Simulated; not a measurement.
# MgTl: a listed cell, distorted in several ways

How do energy, forces, pressure and gap of MgTl change under moves of single atoms, random distortions, further strains and shifts, distortions that keep the symmetry? Each case is one self-consistent run.

Computed with an electronic-structure code (DFT PBE, scalar-relativistic, plane waves, PAW, unless a step's input says otherwise).

1 further run of the same task is left out (set aside as unsound or not needed).

## Step 1: The starting structure

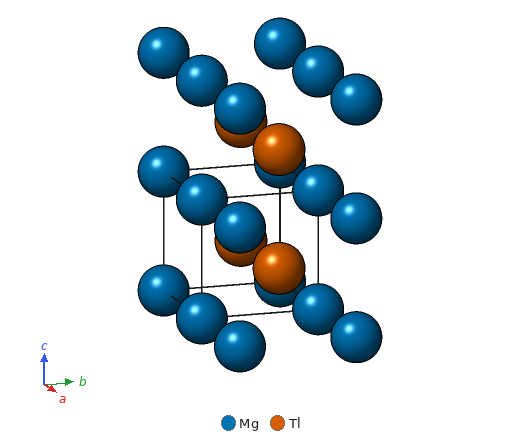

Start, viewed slightly off an axis; magnesium blue, thallium orange. 2×1×2 cells are drawn. Atoms on the faces are drawn again on the opposite ones.

Structure file:

```
CELL_PARAMETERS angstrom
3.63500 0.00000 0.00000
0.00000 3.63500 0.00000
0.00000 0.00000 3.63500
ATOMIC_POSITIONS crystal
Mg 0.00000 0.00000 0.00000
Tl 0.50000 0.50000 0.50000
```

The structure comes from the Crystallography Open Database.

## Step 2: One atom moved

Against the listed cell: atom 1 (Mg) moved by 0.04 Å.

Contents of input.yaml:

```yaml
crystal:
  lattice:
    - [3.635, 0.0, 0.0]
    - [0.0, 3.635, 0.0]
    - [0.0, 0.0, 3.635]
  atoms:
    - { symbol: Mg, position: [0.0, 0.0123796424, 0.0] }
    - { symbol: Tl, position: [0.5, 0.5, 0.5] }
basis:
  ecutwfc: 420
kpoints:
  mp_grid: { grid: [10, 10, 10] }
hamiltonian:
  xc: pbe
scf:
  occupations: { method: gaussian, width: 0.1 }
output:
  forces: true
  stress: true
  eigenvalues: true
```

Run with:

```sh
$ dft run input.yaml --threads 1 --pin off --max-ram 1331MiB --backend cpu --events-out ev --progress --plain --runs-dir out
```

Standard output, cut to the lines that bear on the results:

```text
Warning: RAYON_NUM_THREADS=1 ignored (pool sized by the plan → 1); use --threads N
[...]
Pseudopotentials: kind: paw
Pseudopotential: Mg, paw, valence charge 10, recommended cutoff 420 eV (normal), Mg.paw
Pseudopotential: Tl, paw, valence charge 13, recommended cutoff 420 eV (normal), Tl.paw
Functional definition: PBE
[...]
Crystal: 2 atoms, lattice volume = 48.030 Å³
Basis set: ecut = 420 eV, 925 PW (Γ), exchange–correlation on 50×50×50 points (8 copies of the dense FFT grid, shifted against one another)
Bands: 16, of which v1, the nominal top of the filled ones, is band 12 counted from 1 (11 counted from 0)
Symmetry: 8 space group operations
Space group: P4mm (ITA 99), of the structure as read, at distance tolerance 3.6e-5 Å
k-points: 126 of 1000 (time reversal used)
[...]
SCF iter   1: F=—  HF=-13368.025734 eV  |F-HF|=—  |Δ(HF+E_count)|=         —  Δρ=1.87e-3  dr2=4.29e-3  ethr=1.77e-3  ⟨swp⟩=5.3  Hψ=9927  notcnv=0
[...]
SCF iter   7: F=-13368.023293 eV  HF=-13368.023293 eV  |F-HF|=1.44e-9  |Δ(HF+E_count)|=   2.74e-8  Δρ=3.92e-6  dr2=5.49e-9  ethr=4.35e-10  ⟨swp⟩=5.6  Hψ=7371  notcnv=0
[...]
SCF converged after 7 iterations
Free energy (F): -13368.023293 eV
[...]
E sigma→0 (E₀):  -13368.021086 eV
Entropy (-TS):   -0.004414 eV (-2.207 meV/atom)
Fermi energy:    9.312115 eV
[...]
--- Forces (eV/Å), atoms counted from 1 ---
  atom   1  Mg     0.00000000    -0.08136303     0.00000000
  atom   2  Tl     0.00000000     0.08134739     0.00000000
[...]
--- Stress (GPa, compression-positive) ---
        1.715377      -0.000000       0.000000
        0.000000       1.689310       0.000000
        0.000000       0.000000       1.715377
  P = ⅓ Tr σ = 1.7067 GPa (17.067 kbar)
--- Band table (eV; the first three rows and the last of 126) ---
  k-point 0: bands = ["-67.3521", "-34.1052", "-34.1052", "-34.1052", "-2.4816", "-2.4815", "-2.1315", "-2.1311", "-2.1311", "-0.2627", "11.7516", "11.7516", "11.7536", "12.7353", "14.5667", "14.5672"]
[...]
```

It took 16 s on 1 thread of an x86-64 CPU, shared host; peak memory 0.41 GiB.

## Step 3: Random moves and strain, cell strained

What differs from the listed cell: strain xx, yy, zz, yz, xz, xy = +3.0, +2.6, +2.8, -0.1, -0.5, -0.1 %; atoms moved by 0.06 Å root mean square, at most 0.06 Å.

Contents of input.yaml:

```yaml
crystal:
  lattice:
    - [3.74306855, -0.00497995, -0.018175]
    - [-0.00497995, 3.73027335, -0.0044347]
    - [-0.018175, -0.0044347, 3.7364165]
  atoms:
    - { symbol: Mg, position: [0.0043713893, -0.0085639615, 0.0134167813] }
    - { symbol: Tl, position: [0.4956286107, 0.5085639615, 0.4865832187] }
basis:
  ecutwfc: 420
kpoints:
  mp_grid: { grid: [10, 10, 10] }
hamiltonian:
  xc: pbe
scf:
  occupations: { method: gaussian, width: 0.1 }
output:
  forces: true
  stress: true
  eigenvalues: true
  populations: true
```

Run with:

```sh
$ dft run input.yaml --threads 1 --pin off --max-ram 1331MiB --backend cpu --events-out ev --progress --plain --runs-dir out
```

Standard output, cut to the lines that bear on the results:

```text
Warning: RAYON_NUM_THREADS=1 ignored (pool sized by the plan → 1); use --threads N
[...]
[... 4 set-up lines as earlier in the session ...]
[...]
Crystal: 2 atoms, lattice volume = 52.169 Å³
Basis set: ecut = 420 eV, 1021 PW (Γ), exchange–correlation on 54×50×50 points (8 copies of the dense FFT grid, shifted against one another)
Bands: 16, of which v1, the nominal top of the filled ones, is band 12 counted from 1 (11 counted from 0)
Symmetry: 1 space group operations
Space group: P1 (ITA 1), of the structure as read, at distance tolerance 3.7e-5 Å
k-points: 504 of 1000 (time reversal used)
[...]
SCF converged after 6 iterations
Free energy (F): -13368.019148 eV
[...]
E sigma→0 (E₀):  -13368.017001 eV
Entropy (-TS):   -0.004292 eV (-2.146 meV/atom)
Fermi energy:    8.310329 eV
[...]
--- Forces (eV/Å), atoms counted from 1 ---
  atom   1  Mg    -0.04949716     0.08302656    -0.13249609
  atom   2  Tl     0.04949972    -0.08303145     0.13250440
[...]
--- Stress (GPa, compression-positive) ---
       -1.035221      -0.015601       0.137392
       -0.015601      -0.982856      -0.090851
        0.137392      -0.090851      -1.074735
  P = ⅓ Tr σ = -1.0309 GPa (-10.309 kbar)
--- Band table (eV; the first three rows and the last of 504) ---
  k-point 0: bands = ["-68.4085", "-35.1627", "-35.1624", "-35.1617", "-3.3372", "-3.3345", "-3.0640", "-3.0611", "-3.0561", "-0.7760", "10.5942", "10.6768", "10.6879", "11.0627", "13.4049", "13.4309"]
[...]
--- Löwdin populations: 2 sites ---
  site symbol       q [e]
     0     Mg      8.6161
     1     Tl     14.2576
  spilling = 0.005491 (of n_electrons = 23.000000)
```

It took 81 s on 1 thread of an x86-64 CPU, shared host; peak memory 0.68 GiB.

By site:

```
atom  Löwdin electrons
 Mg1              8.62
 Tl2             14.26
```

## Step 4: A change within a subgroup

What differs from the listed cell: strain xx, yy, zz, yz, xz, xy = -3.6, -3.6, -3.6, +2.0, +2.0, +2.0 %.

Contents of input.yaml:

```yaml
crystal:
  lattice:
    - [3.50374015, 0.0727, 0.0727]
    - [0.0727, 3.50374015, 0.0727]
    - [0.0727, 0.0727, 3.50374015]
  atoms:
    - { symbol: Mg, position: [0.0, 0.0, 0.0] }
    - { symbol: Tl, position: [0.5, 0.5, 0.5] }
basis:
  ecutwfc: 420
kpoints:
  mp_grid: { grid: [12, 12, 12] }
hamiltonian:
  xc: pbe
scf:
  occupations: { method: gaussian, width: 0.1 }
output:
  forces: true
  stress: true
  eigenvalues: true
```

Run with:

```sh
$ dft run input.yaml --threads 1 --pin off --max-ram 1331MiB --backend cpu --events-out ev --progress --plain --runs-dir out
```

Standard output, cut to the lines that bear on the results:

```text
Warning: RAYON_NUM_THREADS=1 ignored (pool sized by the plan → 1); use --threads N
[...]
[... 4 set-up lines as earlier in the session ...]
[...]
Crystal: 2 atoms, lattice volume = 42.958 Å³
Basis set: ecut = 420 eV, 817 PW (Γ), exchange–correlation on 48×48×48 points (8 copies of the dense FFT grid, shifted against one another)
Bands: 16, of which v1, the nominal top of the filled ones, is band 12 counted from 1 (11 counted from 0)
Symmetry: 12 space group operations
Space group: R-3m (ITA 166), of the structure as read, at distance tolerance 3.5e-5 Å
k-points: 189 of 1728
[...]
SCF iter   1: F=—  HF=-13367.873459 eV  |F-HF|=—  |Δ(HF+E_count)|=         —  Δρ=2.19e-3  dr2=5.44e-3  ethr=1.77e-3  ⟨swp⟩=5.1  Hψ=14927  notcnv=0
[...]
SCF iter   6: F=-13367.870459 eV  HF=-13367.870459 eV  |F-HF|=3.69e-10  |Δ(HF+E_count)|=   7.07e-8  Δρ=3.31e-6  dr2=2.44e-9  ethr=3.09e-10  ⟨swp⟩=4.4  Hψ=11733  notcnv=0
[...]
SCF converged after 6 iterations
Free energy (F): -13367.870459 eV
[...]
E sigma→0 (E₀):  -13367.869028 eV
Entropy (-TS):   -0.002864 eV (-1.432 meV/atom)
Fermi energy:    10.872199 eV
[...]
--- Forces (eV/Å), atoms counted from 1 ---
  atom   1  Mg    -0.00000000     0.00000000     0.00000000
  atom   2  Tl     0.00000000    -0.00000000     0.00000000
[...]
--- Stress (GPa, compression-positive) ---
        7.880139      -0.487192      -0.487192
       -0.487192       7.880139      -0.487192
       -0.487192      -0.487192       7.880139
  P = ⅓ Tr σ = 7.8801 GPa (78.801 kbar)
--- Band table (eV; the first three rows and the last of 189) ---
  k-point 0: bands = ["-65.7812", "-32.5368", "-32.5321", "-32.5321", "-1.2715", "-1.2715", "-0.8149", "-0.8149", "-0.7693", "0.4916", "13.2679", "13.2679", "13.6643", "15.2607", "16.2910", "16.2910"]
[...]
```

Run time: 13 s. Hardware: 1 thread of an x86-64 CPU, shared host; peak memory 0.4 GiB.

## Step 5: Changed: mp_grid.shift [0.5, 0.5, 0.5], occupations.method cold, occupations.width 0.01

input.yaml, as its differences from that of step 4:

```diff
@@ -11,3 +11,3 @@
 kpoints:
-  mp_grid: { grid: [12, 12, 12] }
+  mp_grid: { grid: [12, 12, 12], shift: [0.5, 0.5, 0.5] }
 hamiltonian:
@@ -15,6 +15,6 @@
 scf:
-  occupations: { method: gaussian, width: 0.1 }
+  occupations: { method: cold, width: 0.01 }
 output:
   forces: true
+  eigenvalues: true
   stress: true
-  eigenvalues: true
```

Run with:

```sh
$ dft run input.yaml --threads 1 --pin off --max-ram 1331MiB --backend cpu --events-out ev --progress --plain --runs-dir out
```

Standard output, cut to the lines that bear on the results:

```text
Warning: RAYON_NUM_THREADS=1 ignored (pool sized by the plan → 1); use --threads N
[...]
[... 4 set-up lines as earlier in the session ...]
[...]
Crystal: 2 atoms, lattice volume = 42.958 Å³
Basis set: ecut = 420 eV, 817 PW (Γ), exchange–correlation on 48×48×48 points (8 copies of the dense FFT grid, shifted against one another)
Bands: 16, of which v1, the nominal top of the filled ones, is band 12 counted from 1 (11 counted from 0)
[... 2 set-up lines as earlier in the session ...]
k-points: 182 of 1728
[...]
SCF iter   1: F=—  HF=-13367.880534 eV  |F-HF|=—  |Δ(HF+E_count)|=         —  Δρ=2.37e-3  dr2=6.36e-3  ethr=1.77e-3  ⟨swp⟩=6.1  Hψ=14856  notcnv=0
[...]
Free energy (F): -13367.877530 eV
[...]
E sigma→0 (E₀):  -13367.877533 eV
Entropy (-TS):   0.000011 eV (0.006 meV/atom)
Fermi energy:    10.866966 eV
Step filling:    the computed levels leave a gap of 0.0395 eV = 3.9 smearing widths at the electron count; against every level under it full and every level over it empty, smearing changes F+E_penalty+E_count by +0.011 meV and its σ→0 estimate by +7.54e-3 meV
[...]
--- Forces (eV/Å), atoms counted from 1 ---
  atom   1  Mg     0.00000000     0.00000000    -0.00000000
  atom   2  Tl     0.00000000     0.00000000     0.00000000
[...]
--- Stress (GPa, compression-positive) ---
        7.689091      -0.433728      -0.433728
       -0.433728       7.689091      -0.433728
       -0.433728      -0.433728       7.689091
  P = ⅓ Tr σ = 7.6891 GPa (76.891 kbar)
--- Band table (eV; the first three rows and the last of 182) ---
  k-point 0: bands = ["-65.8023", "-32.5572", "-32.5532", "-32.5532", "-1.2552", "-1.2552", "-0.8169", "-0.8169", "-0.7697", "0.5560", "13.0599", "13.0599", "13.2298", "15.8251", "16.5798", "16.5798"]
[...]
```

It took 12 s on 1 thread of an x86-64 CPU, shared host; peak memory 0.4 GiB.

```
    run     ending        energy change  pressure (GPa)  gap (eV)  force (eV/Å)  cycles  time
 step 4  converged                    0             7.9      0.00          0.00       6  13 s
variant  converged  -4.3 meV/atom (σ→0)             7.7      0.00          0.00       5  12 s
```

Changing the k-point mesh and smearing moves the energy by -4.3 meV/atom (σ→0 values). More than one kind of setting changed, and this run alone doesn't tell their shares apart.

## Step 6: A distortion that keeps the symmetry

Against the listed cell: strain xx, yy, zz, yz, xz, xy = -1.2, -1.2, -1.2, +0.0, +0.0, +0.0 %.

input.yaml, as its differences from that of step 4:

```diff
@@ -2,5 +2,5 @@
   lattice:
-    - [3.50374015, 0.0727, 0.0727]
-    - [0.0727, 3.50374015, 0.0727]
-    - [0.0727, 0.0727, 3.50374015]
+    - [3.59214335, 0.0, 0.0]
+    - [0.0, 3.59214335, 0.0]
+    - [0.0, 0.0, 3.59214335]
   atoms:
@@ -20 +20,2 @@
   eigenvalues: true
+  populations: true
```

Run with:

```sh
$ dft run input.yaml --threads 1 --pin off --max-ram 1331MiB --backend cpu --events-out ev --progress --plain --runs-dir out
```

Standard output, cut to the lines that bear on the results:

```text
Warning: RAYON_NUM_THREADS=1 ignored (pool sized by the plan → 1); use --threads N
[...]
[... 4 set-up lines as earlier in the session ...]
[...]
Crystal: 2 atoms, lattice volume = 46.351 Å³
Basis set: ecut = 420 eV, 925 PW (Γ), exchange–correlation on 50×50×50 points (8 copies of the dense FFT grid, shifted against one another)
Bands: 16, of which v1, the nominal top of the filled ones, is band 12 counted from 1 (11 counted from 0)
Symmetry: 48 space group operations
Space group: Pm-3m (ITA 221), of the structure as read, at distance tolerance 3.6e-5 Å
k-points: 84 of 1728
[...]
SCF iter   1: F=—  HF=-13367.996051 eV  |F-HF|=—  |Δ(HF+E_count)|=         —  Δρ=1.95e-3  dr2=4.54e-3  ethr=1.77e-3  ⟨swp⟩=5.3  Hψ=6669  notcnv=0
[...]
SCF converged after 6 iterations
Free energy (F): -13367.993455 eV
[...]
E sigma→0 (E₀):  -13367.992100 eV
Entropy (-TS):   -0.002710 eV (-1.355 meV/atom)
Fermi energy:    9.787856 eV
[...]
--- Forces (eV/Å), atoms counted from 1 ---
  atom   1  Mg    -0.00000000     0.00000000    -0.00000000
  atom   2  Tl     0.00000000    -0.00000000    -0.00000000
[...]
--- Stress (GPa, compression-positive) ---
        3.409587       0.000000       0.000000
        0.000000       3.409587       0.000000
        0.000000       0.000000       3.409587
  P = ⅓ Tr σ = 3.4096 GPa (34.096 kbar)
--- Band table (eV; the first three rows and the last of 84) ---
  k-point 0: bands = ["-66.8597", "-33.6127", "-33.6127", "-33.6127", "-2.1038", "-2.1038", "-1.7160", "-1.7160", "-1.7160", "-0.0307", "12.2528", "12.2528", "12.2528", "13.5026", "15.0902", "15.0902"]
[...]
--- Löwdin populations: 2 sites ---
  site symbol       q [e]
     0     Mg      8.5534
     1     Tl     14.3187
  spilling = 0.005563 (of n_electrons = 23.000000)
```

Wall time 9.2 s (1 thread of an x86-64 CPU, shared host); peak memory 0.35 GiB.

Site by site:

```
atom  Löwdin electrons
 Mg1              8.55
 Tl2             14.32
```

## Step 7: A change within a subgroup

What differs from the listed cell: strain xx, yy, zz, yz, xz, xy = +0.5, +0.5, +0.5, -4.0, +4.0, -4.0 %; atoms moved by 0.10 Å root mean square, at most 0.10 Å.

Contents of input.yaml:

```yaml
crystal:
  lattice:
    - [3.6520118, -0.1454, 0.1454]
    - [-0.1454, 3.6520118, -0.1454]
    - [0.1454, -0.1454, 3.6520118]
  atoms:
    - { symbol: Mg, position: [-0.0158830886, 0.0158830886, -0.0158830886] }
    - { symbol: Tl, position: [0.5158830886, 0.4841169114, 0.5158830886] }
basis:
  ecutwfc: 420
kpoints:
  mp_grid: { grid: [12, 12, 12] }
hamiltonian:
  xc: pbe
scf:
  occupations: { method: gaussian, width: 0.1 }
output:
  forces: true
  stress: true
  eigenvalues: true
```

Run with:

```sh
$ dft run input.yaml --threads 1 --pin off --max-ram 1331MiB --backend cpu --events-out ev --progress --plain --runs-dir out
```

Standard output, cut to the lines that bear on the results:

```text
Warning: RAYON_NUM_THREADS=1 ignored (pool sized by the plan → 1); use --threads N
[...]
[... 4 set-up lines as earlier in the session ...]
[...]
Crystal: 2 atoms, lattice volume = 48.482 Å³
Basis set: ecut = 420 eV, 925 PW (Γ), exchange–correlation on 50×50×50 points (8 copies of the dense FFT grid, shifted against one another)
Bands: 16, of which v1, the nominal top of the filled ones, is band 12 counted from 1 (11 counted from 0)
Symmetry: 6 space group operations
Space group: R3m (ITA 160), of the structure as read, at distance tolerance 3.6e-5 Å
k-points: 189 of 1728 (time reversal used)
[...]
SCF iter   1: F=—  HF=-13367.983930 eV  |F-HF|=—  |Δ(HF+E_count)|=         —  Δρ=1.63e-3  dr2=2.98e-3  ethr=1.77e-3  ⟨swp⟩=5.2  Hψ=14893  notcnv=0
[...]
SCF iter   6: F=-13367.981927 eV  HF=-13367.981927 eV  |F-HF|=5.33e-9  |Δ(HF+E_count)|=   1.05e-7  Δρ=6.32e-6  dr2=2.12e-8  ethr=4.35e-10  ⟨swp⟩=6.9  Hψ=13867  notcnv=0
[...]
SCF converged after 6 iterations
Free energy (F): -13367.981927 eV
[...]
E sigma→0 (E₀):  -13367.980250 eV
Entropy (-TS):   -0.003354 eV (-1.677 meV/atom)
Fermi energy:    9.209405 eV
[...]
--- Forces (eV/Å), atoms counted from 1 ---
  atom   1  Mg     0.12235866    -0.12235866     0.12235866
  atom   2  Tl    -0.12236428     0.12236428    -0.12236428
[...]
--- Stress (GPa, compression-positive) ---
        1.902392       0.545560      -0.545560
        0.545560       1.902392       0.545560
       -0.545560       0.545560       1.902392
  P = ⅓ Tr σ = 1.9024 GPa (19.024 kbar)
--- Band table (eV; the first three rows and the last of 189) ---
  k-point 0: bands = ["-67.4470", "-34.2057", "-34.1978", "-34.1978", "-2.6217", "-2.6217", "-2.3168", "-2.3168", "-2.2663", "-0.3465", "11.4362", "11.4362", "12.1700", "12.6302", "14.4979", "14.4979"]
[...]
```

Run time: 23 s. Hardware: 1 thread of an x86-64 CPU, shared host; peak memory 0.45 GiB.

## Step 8: A random distortion, cell strained

What differs from the listed cell: strain xx, yy, zz, yz, xz, xy = +0.9, +2.7, +1.5, -0.4, +0.1, -0.3 %; atoms moved by 0.06 Å root mean square, at most 0.06 Å.

Contents of input.yaml:

```yaml
crystal:
  lattice:
    - [3.6680785, -0.01224995, 0.0019629]
    - [-0.01224995, 3.73412645, -0.0156305]
    - [0.0019629, -0.0156305, 3.6911244]
  atoms:
    - { symbol: Mg, position: [0.0145997249, -0.007130674, 0.0029133425] }
    - { symbol: Tl, position: [0.4854002751, 0.507130674, 0.4970866575] }
basis:
  ecutwfc: 420
kpoints:
  mp_grid: { grid: [10, 10, 10] }
hamiltonian:
  xc: pbe
scf:
  occupations: { method: gaussian, width: 0.1 }
output:
  forces: true
  stress: true
  eigenvalues: true
  populations: true
```

Run with:

```sh
$ dft run input.yaml --threads 1 --pin off --max-ram 1331MiB --backend cpu --events-out ev --progress --plain --runs-dir out
```

Standard output, cut to the lines that bear on the results:

```text
Warning: RAYON_NUM_THREADS=1 ignored (pool sized by the plan → 1); use --threads N
[...]
[... 4 set-up lines as earlier in the session ...]
[...]
Crystal: 2 atoms, lattice volume = 50.556 Å³
Basis set: ecut = 420 eV, 993 PW (Γ), exchange–correlation on 50×50×50 points (8 copies of the dense FFT grid, shifted against one another)
Bands: 16, of which v1, the nominal top of the filled ones, is band 12 counted from 1 (11 counted from 0)
[... 2 set-up lines as earlier in the session ...]
k-points: 504 of 1000 (time reversal used)
[...]
SCF converged after 7 iterations
Free energy (F): -13368.024901 eV
[...]
E sigma→0 (E₀):  -13368.022701 eV
Entropy (-TS):   -0.004401 eV (-2.201 meV/atom)
Fermi energy:    8.676003 eV
[...]
--- Forces (eV/Å), atoms counted from 1 ---
  atom   1  Mg    -0.15350954     0.07692692    -0.02892453
  atom   2  Tl     0.15350231    -0.07691571     0.02892269
[...]
--- Stress (GPa, compression-positive) ---
        0.037255      -0.063643       0.042658
       -0.063643      -0.217729       0.044775
        0.042658       0.044775      -0.026546
  P = ⅓ Tr σ = -0.0690 GPa (-0.690 kbar)
--- Band table (eV; the first three rows and the last of 504) ---
  k-point 0: bands = ["-68.0156", "-34.7701", "-34.7687", "-34.7685", "-3.0266", "-3.0113", "-2.7224", "-2.7171", "-2.7095", "-0.5876", "10.8471", "11.0975", "11.2391", "11.6661", "13.7843", "13.9211"]
[...]
--- Löwdin populations: 2 sites ---
  site symbol       q [e]
     0     Mg      8.5981
     1     Tl     14.2753
  spilling = 0.005505 (of n_electrons = 23.000000)
```

Wall time 91 s (1 thread of an x86-64 CPU, shared host); peak memory 0.66 GiB.

Site by site:

```
atom  Löwdin electrons
 Mg1              8.60
 Tl2             14.28
```

## Step 9: All points side by side

| step | case | energy (meV/atom) | pressure (GPa) | largest force (eV/Å) | gap on the mesh (eV) |
| --- | --- | --- | --- | --- | --- |
| 2 | one atom moved | +0.0 | 1.7 | 0.08 | 0.00 |
| 3 | random moves and strain, cell strained | +2.0 | -1.0 | 0.16 | 0.00 |
| 4 | a change within a subgroup | +76.0* | 7.9 | 0.00 | 0.00 |
| 6 | a distortion that keeps the symmetry | +14.5* | 3.4 | 0.00 | 0.00 |
| 7 | a change within a subgroup | +20.4* | 1.9 | 0.21 | 0.00 |
| 8 | a random distortion, cell strained | -0.8 | -0.1 | 0.17 | 0.00 |

Energies are counted from step 2, with the smearing taken to zero; a star marks another k mesh, which can shift energies by itself, so starred rows don't rank against the others. A gap of 0.00 means none on the mesh at this level.

Among the distorted cells of the listed formula and level the largest force, 0.21 eV/Å, comes in step 7, shared by 2 atoms. The pressure is 7.9 GPa in the smallest cell and -1.0 GPa in the largest; between them shape and moved atoms count too. The distorted cells of the listed formula and level show no gap on the mesh. The runs treat Tl without spin-orbit coupling.
